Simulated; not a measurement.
## Single-point calculation of CH$_{3}$OSe (charge −1)

- system: CH$_{3}$OSe, charge −1
- method: RKS wB97M-V/def2-TZVPPD

The geometry comes from this level: PBE0-D4/def2-TZVPD.

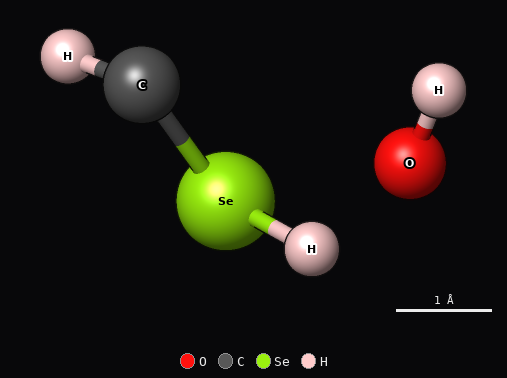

Fig. 1: The input geometry (ball-and-stick view, seen at a tilt). Bond lengths as drawn: C–H 1.11 Å, C–Se 1.78 Å, H–O 0.96 Å and H–Se 1.48 Å.

### Input file
```yaml
crystal:
  periodic: [false, false, false]
  atoms:
    - {symbol: O, position_ang: [-1.257443, -0.709804, -1.235237]}
    - {symbol: C, position_ang: [0.872118, 0.473314, 1.306922]}
    - {symbol: Se, position_ang: [0.486449, 0.390089, -0.432280]}
    - {symbol: H, position_ang: [-1.815964, -0.764556, -0.451643]}
    - {symbol: H, position_ang: [-0.480858, 1.509783, -0.510497]}
    - {symbol: H, position_ang: [1.698072, -0.270585, 1.362337]}
basis:
  gaussian: {orbitals: "def2-TZVPPD.json"}
total_charge: -1
hamiltonian: {xc: {name: wB97M-V}}
```

Hardware: 2 threads of Arm Neoverse V1, 23 GiB of memory available, shared host.

Launch command:
```bash
dft run in.yaml --threads 2 --pin off --events-out ev --progress --plain --max-ram 4352MiB
```

### Output
```
Functional definition: wB97M-V
  name "wB97M-V"
  cite "Mardirossian & Head-Gordon, J. Chem. Phys. 144, 214110 (2016) doi:10.1063/1.4952647"
  cite "Becke, J. Chem. Phys. 107, 8554 (1997) doi:10.1063/1.475007"
  cite "Vydrov & Van Voorhis, J. Chem. Phys. 133, 244103 (2010) doi:10.1063/1.3521275"
  # Of w^i u^j: cxij and so on, Table III.
  parameter omega = 0.3/bohr
  parameter cx = 0.15
  parameter cx01 = 1.007
  parameter cx10 = 0.259
  parameter css00 = 0.443
  parameter css04 = -1.437
  parameter css10 = -4.535
  parameter css20 = -3.390
  parameter css43 = 4.278
  parameter cos00 = 1.000
  parameter cos10 = 1.358
  parameter cos20 = 2.924
  parameter cos21 = -8.812
  parameter cos60 = -1.390
  parameter cos61 = 9.142
  parameter b = 6.0
  parameter c = 0.01
  gx(w, u) = 1 - cx + cx01*u + cx10*w
  gss(w, u) = css00 + css04*u^4 + css10*w + css20*w^2 + css43*w^4*u^3
  gos(w, u) = cos00 + cos10*w + (cos20 + cos21*u)*w^2 + (cos60 + cos61*u)*w^6
  exchange = spin_sum(e_x_unif_sr(omega)*gx(b97_w, b97_u_x)) + cx*exact_x_sr(omega) + exact_x_lr(omega)
  correlation = spin_sum(e_c_pw_mod_same_spin*gss(b97_w, b97_u_same))
      + integral(e_c_pw_mod_opposite_spin*gos(b97_w_opposite, b97_u_opposite)) + vv10(b, c)
972 factors; their error is unknown
257 factors; integrals over basis functions are off by at most 3.6e-5 eV
mean field evaluation 1: about -68471.6142 eV, gradient 4.3e1 eV
mean field evaluation 2: about -68470.6399 eV, gradient 5.1e1 eV
mean field evaluation 4: about -68475.7683 eV, gradient 2.1e0 eV
mean field evaluation 8: about -68475.7905 eV, gradient 1.9e-1 eV
mean field evaluation 16: about -68475.9556 eV, gradient 3.9e-4 eV
mean field -68475.95557922 eV, -2516.4449528665 hartree, gradient 3.4e-5 eV, S^2 0.000000; 0 other end points of the search recorded, 0 dependent functions left out
reference -68475.95564806 eV, -2516.4449553964 hartree; 26, 26 occupied and 159, 159 virtual orbitals, 972 factors
Total energy: -68475.95564806 eV, -2516.4449553964 hartree
```

### Summary

```json
{"quantity": "outcome", "value": "converged"}
{"quantity": "total energy", "value": "−68475.9556 eV"}
{"quantity": "SCF solution under orbital rotations", "value": "stable"}
{"quantity": "wall time", "value": "11 s (CPU time 21 s)"}
{"quantity": "peak memory", "value": "0.51 GiB"}
```
